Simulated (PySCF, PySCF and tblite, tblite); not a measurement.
# C3H9N: conformers and averaged spectra, part 4 of 4

PySCF and tblite. Atoms count from 0. Earlier steps stand in the parts before.

## 14. The ensemble: properties at PBE0/pcSseg-1 in chloroform

What the job is given:

```
{"job": {"study": "conf", "smiles": "CCCN", "search": {"seed": 6663, "n_embed": 90, "ff_keep": 18, "window": 3.0, "nmax": 10, "temps": [150, 200, 250, 298.15, 400], "t_ref": 298.15, "order": 0.0005}, "level": {"nmr": {"xc": "PBE0", "basis": "pcSseg-1", "solvent": "chloroform"}, "j": {"xc": "B3LYP", "basis": "pcJ-1"}}, "kind": "conf"}, "charge": 0, "multiplicity": 1}
C     -1.403863     0.440878    -0.173207
C     -0.280152    -0.459494    -0.674958
C      0.820140    -0.673467     0.377227
N      1.576479     0.508487     0.746393
H     -1.036608     1.442769     0.042588
H     -1.840320     0.031296     0.735696
H     -2.187209     0.526239    -0.922945
H      0.163887    -0.023324    -1.574306
H     -0.691474    -1.433532    -0.946736
H      0.373671    -1.075373     1.291089
H      1.535550    -1.410081    -0.000696
H      0.964141     1.203585     1.159420
H      2.001368     0.922501    -0.077294
```

What it wrote:

```text
conformer  sym    E(xTB)   E(DFT)   G(298.15 K)  weight  dipole/D
    1     Cs      0.000    0.009    0.400   0.1857    1.615
    2     C1      0.413    0.000    0.000   0.3649    1.599
    3     C1      1.190    0.566    0.371   0.1951    1.549
    4     C1      1.223    0.675    0.554   0.1434    1.649
    5     C1      1.698    0.884    0.706   0.1109    1.535

mean shielding (ppm) by class
class atoms           150 K      200 K      250 K   298.15 K      400 K
  0 C  0            174.493    174.396    174.329    174.282    174.219
  1 C  1            154.511    154.862    155.114     155.29    155.535
  2 C  2            137.553    137.589     137.62    137.645    137.685
  3 N  3            234.062    233.975    233.919    233.885    233.845
  4 H  4,5,6         30.713     30.706       30.7     30.697     30.691
  5 H  7,8           30.367     30.353     30.343     30.335     30.325
  6 H  9,10          28.946     28.925      28.91       28.9     28.886
  7 H  11,12         30.977     30.975     30.973     30.972     30.969
```

Wall time 2.1 min (1 thread of Arm Neoverse V1, shared host). This counts the runs that the step sums up.

The search (ETKDG and KDG, MMFF94s, GFN2-xTB) embedded 90 structures, kept 5 distinct ones after the force field and 5 after xTB; 5 were carried on (window 3.0 kcal/mol at the search's own energies). Energies: PBE0/pcSseg-1 in chloroform with D3(BJ).

The conformers at 298 K:

```csv
no.,group,mirror pair,ΔE xTB,ΔE DFT,ΔG,weight (%),μ (D),C0–C1–C2–N3 (°),C1–C2–N3–H11 (°),"A, B, C (GHz)"
1,Cs,no,0.00,0.01,0.40,18.6,1.61,180,-59,"24.65, 3.74, 3.52"
2,C1,yes,0.41,0.00,0.00,36.5,1.60,-65,62,"13.92, 4.93, 4.21"
3,C1,yes,1.19,0.57,0.37,19.5,1.55,176,62,"25.15, 3.78, 3.53"
4,C1,yes,1.22,0.68,0.55,14.3,1.65,-62,-62,"13.85, 5.08, 4.33"
5,C1,yes,1.70,0.88,0.71,11.1,1.53,72,-64,"14.49, 4.87, 4.19"
```

Energies in kcal/mol. ΔG holds xTB vibrations and rotation, symmetry numbers and mirror pairs.

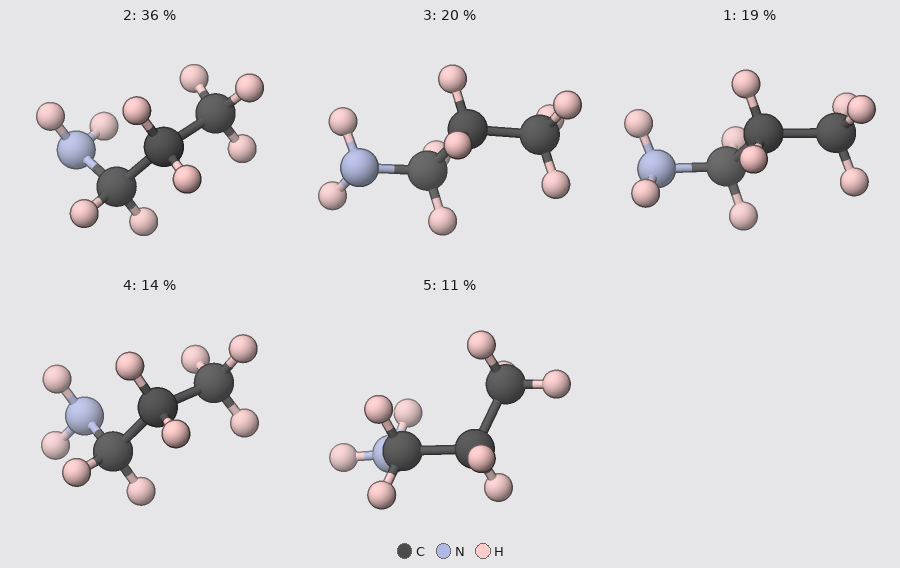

Conformers, most populated first.

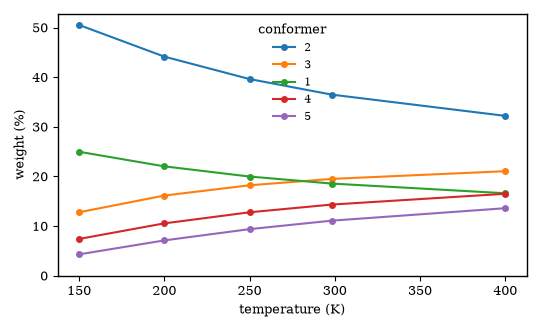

Weights against temperature.

Other ways of weighting, at the same temperature:

```csv
scheme,2,3,1,4,5,mean μ (D)
DFT free energy,36,20,19,14,11,1.59
"DFT energy, symmetry counted",41,16,20,13,9,1.59
DFT energy alone,34,13,34,11,8,1.60
"xTB energy, symmetry counted",38,10,38,10,4,1.60
xTB free energy,35,13,36,11,5,1.60
lowest conformer only,100,0,0,0,0,1.60
equal weights,20,20,20,20,20,1.59
conformers found from three starts alone,0,64,0,0,36,1.54
```

Shifts against references run at the same level (¹⁵N NH3 269.8, ¹H TMS 31.70, ¹³C TMS 187.6 ppm of shielding), by class of atoms, at 298 K:

```csv
atoms,environment,no. 2,no. 3,no. 1,average,measured
C2,sp3 CH2 bonded to N,49.3,51.3,51.5,49.9,44.6
C1,sp3 CH2,32.7,31.1,36.5,32.3,27.4
C0,methyl carbon,12.4,14.2,13.6,13.3,11.5
"H9, H10",hydrogen on an sp3 CH2 bonded to N,2.73,2.87,2.64,2.80,2.65
"H7, H8",hydrogen on an sp3 CH2,1.28,1.44,1.33,1.36,1.46
"H4, H5, H6",hydrogen on a methyl carbon,0.99,0.99,0.92,1.00,0.91
"H11, H12",hydrogen on an amine nitrogen,0.70,0.78,0.76,0.73,–
N3,amine nitrogen,32.1,38.0,42.3,36.0,–
```

Measured: solution, not stated per compound (mostly CDCl3 or CCl4); Pretsch, Buehlmann, Badertscher, Structure Determination of Organic Compounds, 4th ed. (2009).

Couplings (Hz, B3LYP/pcJ-1; one pair named for each class), from conformers that hold 100 % of the weight:

```
   pair  bonds  no. 2  no. 3  no. 1  average
  C2–H9      1  139.8  136.9  140.1    138.5
  C1–H7      1  131.1  133.6  132.7    132.1
  C0–H4      1  131.1  131.2  131.4    131.3
 N3–H11      1  -66.3  -65.6  -66.0    -66.0
  C1–C2      1   32.2   37.1   32.5     34.4
  C0–C1      1   35.5   33.9   32.4     34.4
  C2–N3      1   -3.7   -4.5   -3.9     -4.1
  H4–H5      2  -13.4  -13.3  -13.3    -13.3
  H7–H8      2  -13.6  -12.6  -12.1    -13.1
 H9–H10      2  -14.2   -9.7  -13.7    -12.3
H11–H12      2   -8.1   -8.8   -8.4     -8.5
  C1–H4      2   -3.5   -3.7   -3.5     -3.6
  C2–H7      2   -2.8   -4.6   -4.0     -3.4
  C0–H7      2   -2.9   -3.4   -3.5     -3.1
 C2–H11      2   -2.6   -2.3   -2.5     -2.4
 H9–H11      3   10.0    6.1    9.9      8.2
  H4–H7      3    7.8    7.8    7.7      7.8
  H7–H9      3    7.9    4.5    4.4      6.7
 H7–H10      3    2.4   12.6   12.5      6.2
  C2–H4      3    5.5    6.7    6.5      6.0
  C0–H9      3    6.4    2.1    1.8      4.7
 C1–H11      3    1.6    6.7    1.5      3.8
  N3–H7      3   -1.5   -1.5   -0.5     -2.0
```

Effective distances for nuclear Overhauser effects, ⟨r⁻⁶⟩^(−1/6) over all pairs of two classes (Å): H9···H11 2.52; H7···H9 2.60; H4···H7 2.61; H7···H11 2.95; H4···H9 3.04; H4···H11 3.23.

## 15. Results

This closing draws on all 4 parts.

| quantity | value |
| --- | --- |
| conformers | 5; the first in weight is no. 2 (C1), 36 % at 298 K |
| root-mean-square dipole | 1.59 D |
| averaged ¹³C shifts (PBE0/pcSseg-1 in chloroform) | 49.9, 32.3, 13.3 ppm |
| averaged ¹H shifts (PBE0/pcSseg-1 in chloroform) | 2.80, 1.36, 1.00, 0.73 ppm |

**Reading.** Conformer 2 leads with 36 % at 298 K, and its share goes from 51 % at 150 K to 32 % at 400 K. Among conformers over 5 %, C1 differs by 7.0 ppm, while the average moves by 1.0 ppm from 150 to 400 K. Against 3 measured ¹³C shifts the average misses by 4.0 ppm, the leading conformer alone by 3.7 ppm. Against 3 measured ¹H shifts the average misses by 0.11 ppm, the leading conformer alone by 0.11 ppm. Vibration is missing from the shifts, so part of that gap is not the functional's. Among vicinal couplings, H7–H10 differs most between the conformers listed (2.4 for no. 2, 12.6 for no. 3, 12.5 for no. 1; average 6.2 Hz). Protons on O, N, S or Se exchange and bind to solvent, so their values hold for the lone molecule only.
